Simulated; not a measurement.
# H_i in MgS by PBEsol and r²SCAN

An H interstitial, placed behind an S atom, on its antibonding side (H_i) in MgS (Fm3̄m), in a supercell of 54 atoms, run with PBEsol and with r²SCAN, both on PBEsol geometries. Chemical potentials are those of the pure elements in each functional. Each panel has its own valence edge at zero. The table lists the levels that lie inside the gap in both.

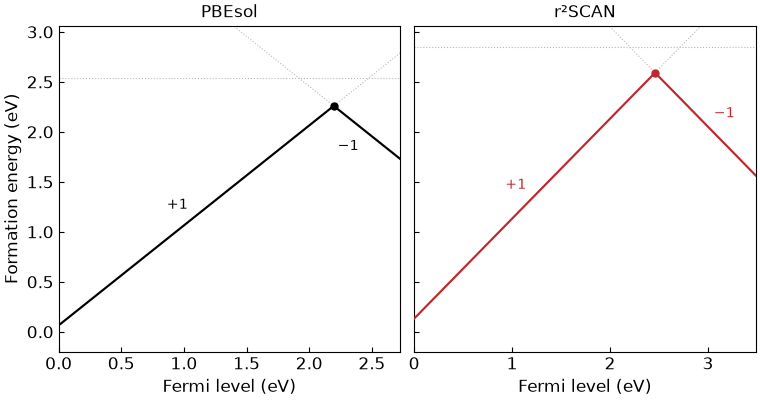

| level above the valence edge (eV) | PBEsol | r²SCAN |
| --- | --- | --- |
| ε(+1/−1) | 2.20 | 2.46 |
| gap | 2.73 | 3.49 |

The gap opens from 2.73 eV in PBEsol to 3.49 eV in r²SCAN. Through the gap the lowest state goes +1 → −1 in both. ε(+1/−1) moves up by 0.26 eV, counted from each one's valence edge. Charge states from +1 to −1 were run. Only this site was run; in some charge states another one may be lower. Dotted lines continue the other charge states.

Values given without a source come from calculations.

Measured cost of this study's runs, whether or not they are used above, all on 4 threads of Arm Neoverse V1, shared host:

| run | level | formula | atoms | charge | k-mesh | cutoff | runs | wall time |
| --- | --- | --- | --- | --- | --- | --- | --- | --- |
| relaxation of atoms | PBEsol | Mg27HS27 | 55 | -1 to +1 | 1×1×1 | 420 eV | 2 | 2.5 to 3 min each |
| relaxation of atoms | PBEsol, spin-polarised | Mg27HS27 | 55 | 0 | 1×1×1 | 420 eV | 1 | 6.1 min |
| SCF and bands | PBEsol | MgS | 2 | 0 | 3×3×3 to 6×6×6 | 420 eV | 2 | 1.4 to 1.6 s each |
| SCF, from a saved state | PBEsol | Mg27HS27 | 55 | -1 to +1 | 2×2×2 | 420 eV | 2 | 1.7 min each |
| SCF, from a saved state | PBEsol, spin-polarised | Mg27HS27 | 55 | 0 | 2×2×2 | 420 eV | 2 | 3.1 min each |
| SCF and fields at the nuclei, from a saved state | PBEsol, spin-polarised | Mg27HS27 | 55 | 0 | 2×2×2 | 420 eV | 1 | 3.5 min |
| place-levels (post-processing) | PBEsol | Mg27HS27 | 55 | 0 | – | – | 1 | 0.35 s |
| SCF | r2SCAN | Mg27HS27 | 55 | -1 to +1 | 2×2×2 | 500 eV | 2 | 2.2 min each |
| SCF and fields at the nuclei | r2SCAN, spin-polarised | Mg27HS27 | 55 | 0 | 2×2×2 | 500 eV | 1 | 6.4 min |
| SCF and bands | r2SCAN | MgS | 2 | 0 | 6×6×6 | 500 eV | 1 | 2.3 s |
| place-levels (post-processing) | r2SCAN | Mg27HS27 | 55 | 0 | – | – | 1 | 0.2 s |

Each time is that of one step. Some steps read the files of earlier runs, which need not all be listed here.
